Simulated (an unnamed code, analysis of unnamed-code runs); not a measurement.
# P_S in monolayer BiS2: energy, spin and levels, part 2 of 3

Question: what does P_S cost in monolayer BiS2, which spin state does it take, and where do its states lie against the vacuum level? Model: a cell of 36 host atoms with 1 S taken out and 1 P put in, with vacuum above and below.

unnamed code; plane-wave PAW DFT, PBE, LDA and PBEsol; supercells relaxed in a periodic cell with vacuum, the primitive cell and the final single points with the Coulomb interaction cut along the normal.

So far. Step 4 (Band edges against the vacuum level): No search for the edges ended, so they are those of this mesh alone, and the true gap can be smaller. The valence top lies 5.72 eV and the conduction bottom 4.23 eV below the vacuum level: a gap of 1.49 eV.

### Step 5. Relaxing the neutral defect

Level of this step: plane-wave PAW DFT, PBE, fully periodic cell with vacuum; relaxation of a defect in a monolayer at fixed charge, a uniform background where charged; PAW set soft_1 (unnamed code).

Atoms start from random displacements, so no symmetry is imposed. The relaxation runs in a plain periodic cell, 17 Å high against 33 Å with the cut-off, with 14 Å between the perfect sheet and its image; that is cheaper, but a defect with a dipole feels the field of its images there. The electron count is odd, and the moment is held at 1 μB.

q0_M1.relax/input.yaml reads:

```yaml
crystal:
  lattice:
    - [15.70679089, -0.23453604, 0.0]
    - [-3.04128349, 11.93544651, 0.0]
    - [0.0, 0.0, 17.0]
  atoms:
    - { symbol: Bi, position: [0.48861653, 0.32953884, 0.47306634] }
    - { symbol: Bi, position: [0.1985371, 0.2328457, 0.52693366] }
    - { symbol: S, position: [0.09330596, 0.03110199, 0.59209207] }
    - { symbol: S, position: [0.30097891, 0.1003263, 0.4508438] }
    - { symbol: S, position: [0.09384768, 0.19794923, 0.40790793] }
    - { symbol: S, position: [0.38617472, 0.12872491, 0.5491562] }
    - { symbol: Bi, position: [0.48861653, 0.66287218, 0.47306634] }
    - { symbol: Bi, position: [0.1985371, 0.56617903, 0.52693366] }
    - { symbol: S, position: [0.09330596, 0.36443532, 0.59209207] }
    - { symbol: S, position: [0.30097891, 0.43365964, 0.4508438] }
    - { symbol: S, position: [0.09384768, 0.53128256, 0.40790793] }
    - { symbol: S, position: [0.38617472, 0.46205824, 0.5491562] }
    - { symbol: Bi, position: [0.48861653, 0.99620551, 0.47306634] }
    - { symbol: Bi, position: [0.1985371, 0.89951237, 0.52693366] }
    - { symbol: S, position: [0.09330596, 0.69776865, 0.59209207] }
    - { symbol: S, position: [0.30097891, 0.76699297, 0.4508438] }
    - { symbol: S, position: [0.09384768, 0.86461589, 0.40790793] }
    - { symbol: S, position: [0.38617472, 0.79539157, 0.5491562] }
    - { symbol: Bi, position: [0.98861653, 0.32953884, 0.47306634] }
    - { symbol: Bi, position: [0.6985371, 0.2328457, 0.52693366] }
    - { symbol: S, position: [0.59330596, 0.03110199, 0.59209207] }
    - { symbol: S, position: [0.80097891, 0.1003263, 0.4508438] }
    - { symbol: S, position: [0.59384768, 0.19794923, 0.40790793] }
    - { symbol: S, position: [0.88617472, 0.12872491, 0.5491562] }
    - { symbol: Bi, position: [0.98861653, 0.66287218, 0.47306634] }
    - { symbol: Bi, position: [0.6985371, 0.56617903, 0.52693366] }
    - { symbol: S, position: [0.59330596, 0.36443532, 0.59209207] }
    - { symbol: S, position: [0.80097891, 0.43365964, 0.4508438] }
    - { symbol: P, position: [0.59384768, 0.53128256, 0.40790793] }
    - { symbol: S, position: [0.88617472, 0.46205824, 0.5491562] }
    - { symbol: Bi, position: [0.98861653, 0.99620551, 0.47306634] }
    - { symbol: Bi, position: [0.6985371, 0.89951237, 0.52693366] }
    - { symbol: S, position: [0.59330596, 0.69776865, 0.59209207] }
    - { symbol: S, position: [0.80097891, 0.76699297, 0.4508438] }
    - { symbol: S, position: [0.59384768, 0.86461589, 0.40790793] }
    - { symbol: S, position: [0.88617472, 0.79539157, 0.5491562] }
basis:
  ecutwfc: 420
  xc_grid: 2
hamiltonian:
  xc: pbe
  pseudopotentials: { kind: paw, paw: { folder: soft_1 } }
kpoints:
  mp_grid: { grid: [2, 1, 1] }
magnetization:
  spin_polarized: true
  initial_magnetization: 1
  spin_locking: { lock_magnetization: hard }
scf:
  occupations: { method: fixed }
  max_iter: 100
output:
  forces: true
relax:
  f_tol: 0.02
  max_steps: 80
  random_displacement: { amplitude: 0.03, seed: 9909 }
```

Started as:

```console
dft run input.yaml --threads 32 --pin off --max-ram 84787MiB --backend cuda --events-out ev --progress --plain --runs-dir out --max-vram 78GiB
```

Numbers of over 12 decimals in the logs are rounded to 6 here.

Log:

```text
[... repeated set-up lines and file paths are left out, and long positions are rounded to six places ...]
[...]
Crystal: 36 atoms, lattice volume = 3174.823 Å³
Basis set: ecut = 420 eV, 62093 PW (Γ), exchange–correlation on 216×180×240 points (8 copies of the dense FFT grid, shifted against one another)
Bands: 198, of which v1, the nominal top of the filled ones, is band 162 counted from 1 (161 counted from 0)
Symmetry: 1 space group operations
k-points: 2
[...]
Starting moments: Σ|m| = 1 μB on 36 of 36 sites
[...]
SCF iter   1: F=—  HF=-170308.985301 eV  |F-HF|=—  |Δ(HF+E_count)|=         —  Δρ=1.17e-2 (↑1.17e-2 ↓1.15e-2)  dr2=3.43e1  dr2_m=4.57e-2  M=1.000 μB ∫|m|=1.030 μB  β_m=0.30  ethr=3.10e-3  ⟨swp⟩=5.0  Hψ=2801  notcnv=0  defer=125
[...]
spin=Collinear: Resta preconditioning applied to the charge; magnetization (m = ρ↑ − ρ↓) channel mixes plain (no charge-response kernel on spin).
SCF iter   2: F=—  HF=-170301.340477 eV  |F-HF|=—  |Δ(HF+E_count)|=    7.64e0  Δρ=6.23e-3 (↑6.23e-3 ↓6.22e-3)  dr2=6.38e0  dr2_m=3.45e-2  M=1.000 μB ∫|m|=1.047 μB  β_m=0.40  ethr=3.10e-3  ⟨swp⟩=3.0  Hψ=1179  notcnv=0  defer=136
[...]
SCF iter  15: F=-170300.081168 eV  HF=-170300.081168 eV  |F-HF|=5.82e-10  |Δ(HF+E_count)|=   1.03e-8  Δρ=1.08e-6 (↑4.71e-7 ↓1.08e-6)  dr2=5.06e-8  dr2_m=1.37e-8  M=1.000 μB ∫|m|=1.159 μB  ethr=2.95e-10  ⟨swp⟩=3.0  Hψ=1566  notcnv=0
SCF 1 converged in 15 iterations: F = -170300.081168 eV  dr2 = 5.06e-8
[...]
relax step   1: F+E_penalty+E_count = -170300.08116848 eV  Δ(F+E_penalty+E_count) = +0.000e0 eV  max|allowed force component| = 6.940e-1 eV/Å  Δτ_max = 0.0000 Å  (15 SCF iters, dr2 threshold 1.00e-5 eV, accepted)
[...]
relax step   2: F+E_penalty+E_count = -170300.21993103 eV  Δ(F+E_penalty+E_count) = -1.388e-1 eV  max|allowed force component| = 5.637e-1 eV/Å  Δτ_max = 0.1947 Å  (12 SCF iters, dr2 threshold 3.01e-5 eV, accepted)
relax step   3: F+E_penalty+E_count = -170300.34718546 eV  Δ(F+E_penalty+E_count) = -1.273e-1 eV  max|allowed force component| = 2.507e-1 eV/Å  Δτ_max = 0.2000 Å  (12 SCF iters, dr2 threshold 1.99e-5 eV, accepted)
relax step   4: F+E_penalty+E_count = -170300.32756494 eV  Δ(F+E_penalty+E_count) = +1.962e-2 eV  max|allowed force component| = 2.049e-1 eV/Å  Δτ_max = 0.1545 Å  (11 SCF iters, dr2 threshold 1.24e-5 eV, rejected (line search))
relax step   5: F+E_penalty+E_count = -170300.40324054 eV  Δ(F+E_penalty+E_count) = -5.606e-2 eV  max|allowed force component| = 1.113e-1 eV/Å  Δτ_max = 0.0773 Å  (14 SCF iters, accepted)
relax step   6: F+E_penalty+E_count = -170300.41701478 eV  Δ(F+E_penalty+E_count) = -1.377e-2 eV  max|allowed force component| = 8.076e-2 eV/Å  Δτ_max = 0.1000 Å  (11 SCF iters, dr2 threshold 2.44e-6 eV, accepted)
relax step   7: F+E_penalty+E_count = -170300.41490934 eV  Δ(F+E_penalty+E_count) = +2.105e-3 eV  max|allowed force component| = 1.918e-1 eV/Å  Δτ_max = 0.1025 Å  (12 SCF iters, dr2 threshold 1.29e-6 eV, rejected (line search))
relax step   8: F+E_penalty+E_count = -170300.42773053 eV  Δ(F+E_penalty+E_count) = -1.072e-2 eV  max|allowed force component| = 2.941e-2 eV/Å  Δτ_max = 0.0512 Å  (13 SCF iters, accepted)
relax step   9: F+E_penalty+E_count = -170300.43029482 eV  Δ(F+E_penalty+E_count) = -2.564e-3 eV  max|allowed force component| = 5.395e-2 eV/Å  Δτ_max = 0.0750 Å  (13 SCF iters, accepted)
relax step  10: F+E_penalty+E_count = -170300.43258142 eV  Δ(F+E_penalty+E_count) = -2.287e-3 eV  max|allowed force component| = 2.290e-2 eV/Å  Δτ_max = 0.0246 Å  (11 SCF iters, accepted)
relax step  11: F+E_penalty+E_count = -170300.43337571 eV  Δ(F+E_penalty+E_count) = -7.943e-4 eV  max|allowed force component| = 1.470e-2 eV/Å  Δτ_max = 0.0119 Å  (10 SCF iters, accepted)
relax step  12: F+E_penalty+E_count = -170300.43424881 eV  Δ(F+E_penalty+E_count) = -8.731e-4 eV  max|allowed force component| = 1.268e-2 eV/Å  Δτ_max = 0.0144 Å  (10 SCF iters, accepted)
[...]
relax step  13: F+E_penalty+E_count = -170300.43599303 eV  Δ(F+E_penalty+E_count) = -1.744e-3 eV  max|allowed force component| = 1.889e-2 eV/Å  Δτ_max = 0.0558 Å  (12 SCF iters, accepted)
[...]
atom   7  Bi     0.00001847     0.00370028     0.00933555
  atom   8  Bi    -0.00952718     0.00372554     0.00381069
  atom   9  S      0.00142655    -0.00003933    -0.01245612
  atom  10  S      0.00421632     0.00206044     0.00784053
  atom  11  S     -0.00017341    -0.01049268     0.00813864
  atom  12  S      0.00251208    -0.00497552    -0.01468825
  atom  13  Bi     0.01212028     0.00716828    -0.01206634
  atom  14  Bi     0.00859369    -0.00266603    -0.00195110
  atom  15  S      0.00468021    -0.00591450    -0.00591997
  atom  16  S     -0.00191203     0.00288815     0.00018267
  atom  17  S     -0.01519906     0.00688052     0.00698488
  atom  18  S      0.00363017    -0.00437316     0.00102681
  atom  19  Bi     0.00309676     0.00643054     0.00925943
  atom  20  Bi    -0.00760477     0.01398344     0.01223844
  atom  21  S     -0.00826104     0.00000569    -0.00031517
  atom  22  S     -0.00175250    -0.00324237     0.00015474
  atom  23  S     -0.00737164    -0.01130910     0.00143915
  atom  24  S      0.00094419     0.00504493     0.00170560
  atom  25  Bi    -0.00177375     0.01030189     0.00155719
  atom  26  Bi    -0.01235404    -0.01222603     0.00284193
  atom  27  S      0.01106714     0.00246086    -0.00765638
  atom  28  S      0.00285997    -0.01046678    -0.00648664
  atom  29  P     -0.00217560     0.00078076     0.01023149
  atom  30  S      0.00425345     0.00296255     0.00560160
  atom  31  Bi     0.01227003    -0.01888934    -0.00546192
  atom  32  Bi     0.00029808    -0.00870165     0.00563618
  atom  33  S     -0.00345239    -0.00278154    -0.01467405
  atom  34  S     -0.00278091     0.01268486    -0.00537982
  atom  35  S     -0.00015287     0.00635977     0.00101426
  atom  36  S      0.00647106    -0.00069757     0.00034134
  max |Σ_I F_I| component: 1.22e-5 eV/Å
--- Relaxed structure (13 steps of the walk, 11 accepted, 0 SCFs on fresh bases) ---
  F+E_penalty+E_count = -170300.43599303 eV   max|allowed force component| = 1.889e-2 eV/Å
  atoms:
    - { symbol: Bi, position: [0.495688, 0.341307, 0.472504] }
    - { symbol: Bi, position: [0.199502, 0.233191, 0.517082] }
    - { symbol: S, position: [0.094957, 0.036986, 0.589350] }
    - { symbol: S, position: [0.300802, 0.087665, 0.441222] }
    - { symbol: S, position: [0.090201, 0.194060, 0.402391] }
    - { symbol: S, position: [0.378275, 0.099100, 0.540652] }
    - { symbol: Bi, position: [0.496292, 0.656159, 0.470586] }
    - { symbol: Bi, position: [0.199669, 0.566631, 0.518903] }
    - { symbol: S, position: [0.100371, 0.365753, 0.585574] }
    - { symbol: S, position: [0.305631, 0.436637, 0.443143] }
    - { symbol: S, position: [0.089056, 0.535207, 0.404456] }
    - { symbol: S, position: [0.379406, 0.462955, 0.548316] }
    - { symbol: Bi, position: [0.496614, 0.998815, 0.460555] }
    - { symbol: Bi, position: [0.191289, 0.897274, 0.525623] }
    - { symbol: S, position: [0.097596, 0.694939, 0.592779] }
    - { symbol: S, position: [0.300163, 0.777603, 0.442189] }
    - { symbol: S, position: [0.083488, 0.858684, 0.407380] }
    - { symbol: S, position: [0.379229, 0.818893, 0.540523] }
    - { symbol: Bi, position: [0.987181, 0.328982, 0.471016] }
    - { symbol: Bi, position: [0.696817, 0.234287, 0.533488] }
    - { symbol: S, position: [0.587711, 0.028333, 0.587946] }
    - { symbol: S, position: [0.800989, 0.103353, 0.455879] }
    - { symbol: S, position: [0.601328, 0.210826, 0.408977] }
    - { symbol: S, position: [0.889134, 0.134306, 0.552010] }
    - { symbol: Bi, position: [0.985288, 0.660867, 0.478068] }
    - { symbol: Bi, position: [0.696238, 0.565489, 0.539503] }
    - { symbol: S, position: [0.588368, 0.357712, 0.599406] }
    - { symbol: S, position: [0.801684, 0.438031, 0.463699] }
    - { symbol: P, position: [0.600433, 0.532436, 0.409460] }
    - { symbol: S, position: [0.893034, 0.456332, 0.557122] }
    - { symbol: Bi, position: [0.984303, 0.995636, 0.473648] }
    - { symbol: Bi, position: [0.697181, 0.897226, 0.532282] }
    - { symbol: S, position: [0.589022, 0.703261, 0.597891] }
    - { symbol: S, position: [0.801925, 0.761286, 0.463092] }
    - { symbol: S, position: [0.602456, 0.859077, 0.407596] }
    - { symbol: S, position: [0.891353, 0.801001, 0.558134] }
```

Run time: 20 s. Hardware: 1 × NVIDIA GB200 with 32 threads of Arm Neoverse V2, shared host; peak memory 1.8 GiB.

In the next tables energies count from the displaced start, and moves from the positions in the input.

The steps of the relaxation:

```csv
step,energy less that of the first step (eV),largest force component (eV/Å)
1,0.0000,0.6940
2,-0.1388,0.5637
3,-0.2660,0.2507
4,-0.2464,0.2049
5,-0.3221,0.1113
6,-0.3358,0.0808
7,-0.3337,0.1918
8,-0.3466,0.0294
9,-0.3491,0.0539
10,-0.3514,0.0229
11,-0.3522,0.0147
12,-0.3531,0.0127
13,-0.3548,0.0189
```

Relaxation steps 4, 7 were tried and not accepted.

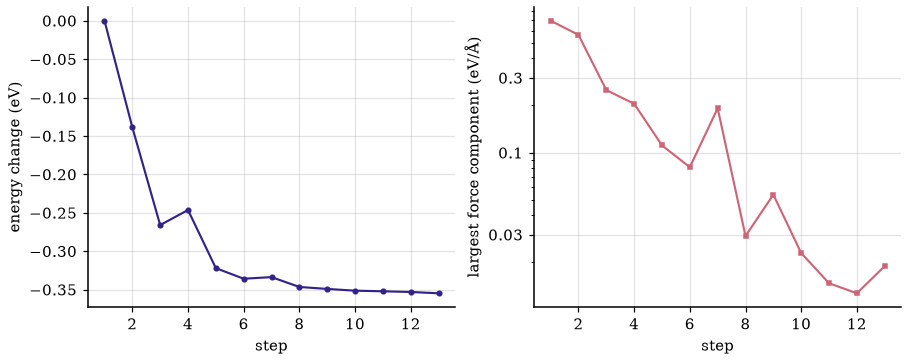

Energy and largest force along the relaxation.

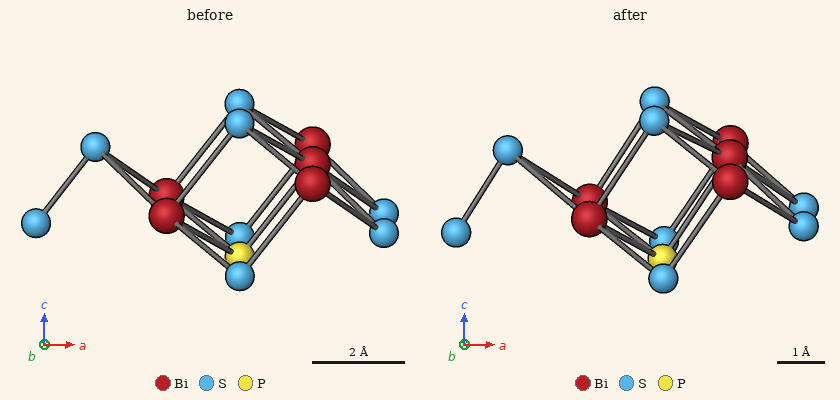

Before and after: the atoms that start within 5 Å of the centre. S6, which moves most, is ringed if it is among them.

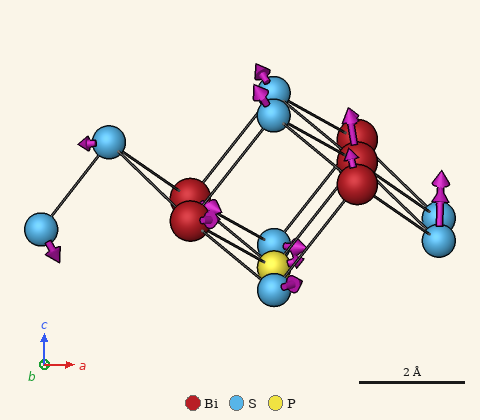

Displacements in the relaxation from the typed sites near the centre, exaggerated, the mean shift taken out; the longest in the cell stands for 0.38 Å.

The atoms that moved most (Å, from the sites as typed, ahead of the random displacement, the mean shift of all atoms taken out):

```csv
atom,dx,dy,dz,length
S6,-0.035,-0.354,-0.141,0.383
S18,-0.182,0.280,-0.143,0.363
Bi13,0.117,0.027,-0.209,0.241
S28,-0.003,0.050,0.222,0.228
S34,0.031,-0.071,0.212,0.225
S4,0.035,-0.154,-0.160,0.224
Bi26,-0.035,-0.010,0.217,0.220
S30,0.124,-0.072,0.139,0.200
```

The relaxed structure:

```xyz
36
Lattice="15.7068 -0.2345 0.0000 -3.0413 11.9354 0.0000 0.0000 0.0000 17.0000" Properties=species:S:1:pos:R:3
Bi    6.7477    3.9574    8.0325
Bi    2.4243    2.7364    8.7904
S     1.3790    0.4192   10.0190
S     4.4580    0.9757    7.5007
S     0.8266    2.2950    6.8406
S     5.6400    1.0941    9.1910
Bi    5.7996    7.7152    8.0000
Bi    1.4129    6.7162    8.8213
S     0.4641    4.3418    9.9547
S     3.4725    5.1398    7.5334
S    -0.2289    6.3671    6.8758
S     4.5513    5.4366    9.3214
Bi    4.7625   11.8048    7.8293
Bi    0.2757   10.6645    8.9355
S    -0.5805    8.2715   10.0773
S     2.3496    9.2106    7.5172
S    -1.3001   10.2291    6.9255
S     3.4660    9.6849    9.1888
Bi   14.5049    3.6950    8.0073
Bi   10.2323    2.6329    9.0693
S     9.1449    0.2003    9.9951
S    12.2667    1.0457    7.7500
S     8.8038    2.3753    6.9527
S    13.5569    1.3945    9.3842
Bi   13.4659    7.6567    8.1272
Bi    9.2159    6.5861    9.1715
S     8.1535    4.1314   10.1900
S    11.2596    5.0401    7.8829
P     7.8115    6.2141    6.9608
S    12.6388    5.2371    9.4710
Bi   12.4322   11.6526    8.0520
Bi    8.2217   10.5453    9.0488
S     7.1128    8.2556   10.1641
S    10.2803    8.8983    7.8725
S     6.8500   10.1122    6.9292
S    11.5642    9.3512    9.4882
```

The atoms nearest to the centre after the run:

```csv
atom,distance (Å)
P29,0.104
Bi7,2.661
Bi1,2.678
Bi26,2.723
S34,3.840
S28,3.852
S33,3.874
S27,3.883
```

With the common shift of the atoms taken out, the largest displacement is 0.38 Å, and the sheet with its defect is 0.22 Å thicker than the perfect one.

### Step 6. Energies and states on the vacuum scale

Single points with the cut-off give energies without the images along the normal, and levels against the vacuum; the images in the plane remain.

The cell differs from the one that the last finished run ended in (c 17.000 → 33.000 Å).

q0_M1.point.pbe/input.yaml reads:

```yaml
crystal:
  lattice:
    - [15.70679089, -0.23453604, 0.0]
    - [-3.04128349, 11.93544651, 0.0]
    - [0.0, 0.0, 33.0]
  atoms:
    - { symbol: Bi, position: [0.49568763, 0.34130665, 0.48583536] }
    - { symbol: Bi, position: [0.19950233, 0.23319117, 0.50879965] }
[... 4 atom lines left out ...]
    - { symbol: Bi, position: [0.49629239, 0.6561586, 0.48484723] }
[... 18 atom lines left out ...]
    - { symbol: Bi, position: [0.69623806, 0.5654894, 0.52035002] }
[... 1 atom line left out ...]
    - { symbol: S, position: [0.80168439, 0.43803088, 0.4812995] }
    - { symbol: P, position: [0.60043339, 0.53243648, 0.4533584] }
[... 4 atom lines left out ...]
    - { symbol: S, position: [0.80192485, 0.76128601, 0.48098674] }
[... 1 atom line left out ...]
    - { symbol: S, position: [0.89135316, 0.80100129, 0.52994762] }
  periodic: [true, true, false]
basis:
  ecutwfc: 420
  xc_grid: 2
hamiltonian:
  xc: pbe
  pseudopotentials: { kind: paw, paw: { folder: soft_1 } }
kpoints:
  mp_grid: { grid: [2, 1, 1] }
magnetization:
  spin_polarized: true
  initial_magnetization: 1
  spin_locking: { lock_magnetization: hard }
scf:
  occupations: { method: fixed }
  max_iter: 100
output:
  forces: true
  eigenvalues: true
  eigenstates: { localisation: true }
  populations: true
  band_densities: [{ bands: [v1, v1] }, { bands: [c1, c1] }]
  dos: { e_range: [-4, 4], de: 0.05, method: smearing }
  write_density: true
  write_potential: true
  volumetric_format: npy
checkpoint:
  write: "../q0_M1.point.pbe.run"
  compress: false
  write_wavefunctions: false
  write_every: 100000
```

Log:

```text
[...]
Crystal: 36 atoms, lattice volume = 6162.891 Å³
Basis set: ecut = 420 eV, 120475 PW (Γ), exchange–correlation on 216×180×450 points (8 copies of the dense FFT grid, shifted against one another)
Bands: 198, of which v1, the nominal top of the filled ones, is band 162 counted from 1 (161 counted from 0)
[...]
SCF iter   2: F=—  HF=-170301.251638 eV  |F-HF|=—  |Δ(HF+E_count)|=    8.01e0  Δρ=4.18e-3 (↑4.18e-3 ↓3.98e-3)  dr2=4.54e0  dr2_m=2.91e-2  M=1.000 μB ∫|m|=1.047 μB  β_m=0.36  ethr=3.10e-3  ⟨swp⟩=4.5  H [...]
[...]
SCF iter  16: F=—  HF=-170300.435953 eV  |F-HF|=—  |Δ(HF+E_count)|=   1.02e-8  Δρ=2.79e-7 (↑2.64e-7 ↓2.79e-7)  dr2=1.31e-8  dr2_m=2.96e-9  M=1.000 μB ∫|m|=1.152 μB  β_m=0.44  ethr=2.28e-11  ⟨swp⟩=11.8 [...]
SCF iter  17: F=—  HF=-170300.435953 eV  |F-HF|=—  |Δ(HF+E_count)|=   6.26e-9  Δρ=1.43e-7 (↑1.43e-7 ↓1.37e-7)  dr2=3.88e-9  dr2_m=7.65e-10  M=1.000 μB ∫|m|=1.152 μB  β_m=0.43  ethr=4.04e-12  ⟨swp⟩=10. [...]
[...]
SCF 1 converged in 18 iterations: F = -170300.435953 eV  dr2 = 1.89e-9
[...]
SCF converged after 18 iterations
[...]
--- Löwdin populations: 36 sites ---
[...]
spilling = 0.006092 (of n_electrons = 323.000000)
--- Band densities, each state counted as filled ---
[...]
```

Run time: 9.2 s. Hardware: 1 × NVIDIA GB200 with 32 threads; peak memory 3.9 GiB.

With the cut-off the largest force on the relaxed structure is 0.023 eV/Å, so the structure stays at rest.

From eigenstates.tsv, first k-point; energies on the run's zero. The participation number counts the atoms that a state is spread over, of 36; bands count from 0.

```csv
spin,band,energy (eV),occupation,participation,largest share on,share
down,155,-6.058,1.00,15.1,S12,0.14
down,156,-6.019,1.00,13.2,P29,0.16
down,157,-6.018,1.00,13.9,S10,0.15
down,158,-5.963,1.00,16.3,S18,0.13
down,159,-5.928,1.00,16.0,S4,0.14
down,160,-5.831,1.00,15.7,S12,0.15
down,161,-5.328,0.00,7.0,S18,0.23
down,162,-4.190,0.00,30.7,Bi31,0.05
down,163,-4.031,0.00,26.6,Bi8,0.06
down,164,-3.521,0.00,30.1,S11,0.06
down,165,-3.466,0.00,26.6,Bi25,0.07
up,156,-6.059,1.00,13.6,P29,0.16
up,157,-6.038,1.00,14.5,S33,0.15
up,158,-5.999,1.00,18.9,S22,0.09
up,159,-5.963,1.00,16.8,S4,0.12
up,160,-5.888,1.00,15.1,S12,0.13
up,161,-5.653,1.00,11.1,S18,0.16
up,162,-4.194,0.00,30.8,Bi31,0.05
up,163,-4.033,0.00,26.7,Bi8,0.06
up,164,-3.524,0.00,30.1,S11,0.06
up,165,-3.477,0.00,26.5,Bi25,0.07
up,166,-3.426,0.00,26.3,Bi31,0.09
```

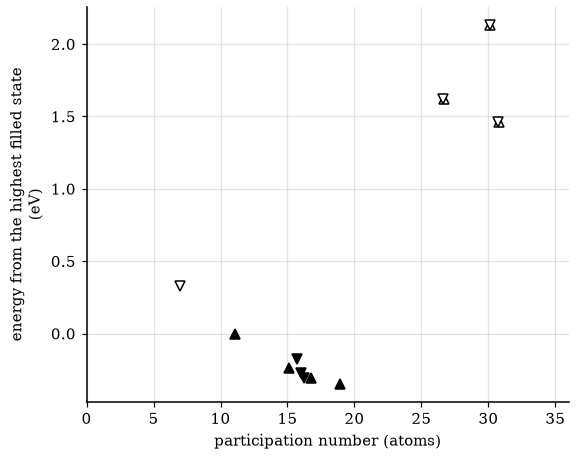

States next to the filling edge at the first k-point: energy against spread. Filled marks are occupied, open marks empty; triangles up and down are the spins.

Under PBE at the first k-point of a 2×1×1 Γ-centred mesh, the highest filled state is spin up, spread over 11 of 36 atoms, and the lowest empty one, 0.33 eV above it, is spin down, spread over 7 of 36 atoms.

The largest moments in the atoms' spheres: S18 0.14, S6 0.14, S16 0.07, S4 0.07, P29 0.05, S10 0.01 μB.

Formation energy from total energies, with S (S12 rings, Pnnm; not the stable S8 form) and P (black phosphorus) as references:

```csv
total moment (μB),formation energy (eV)
1,1.98
```

At the limits that the elements set: 1.61 eV (Bi-rich) and 1.98 eV (S-rich); other compounds of these elements are not counted.

Levels in the gap that spread over about a quarter of the atoms at most (wider ones, and those within about 0.1 eV of an edge, are left out):

```csv
spin,occupation,above the perfect sheet's valence top (eV),atoms it spreads over
down,0.00,0.39,7.0
```

(Continued in part 3 of 3.)

[Logs are printed without paths, hosts, clocks, repeated set-up lines and the standing remarks that a program may print on its own settings, such as how far it seeks lower states.]

[Hosts, paths, dates, database ids (printed as entryN), source tags and the programs' standing remarks are cut or masked in the printed files.]

[Maps of the electrostatic potential energy from the unnamed code leave out the sawtooth potential of an applied field or a dipole correction, so their vacuum need not be flat.]
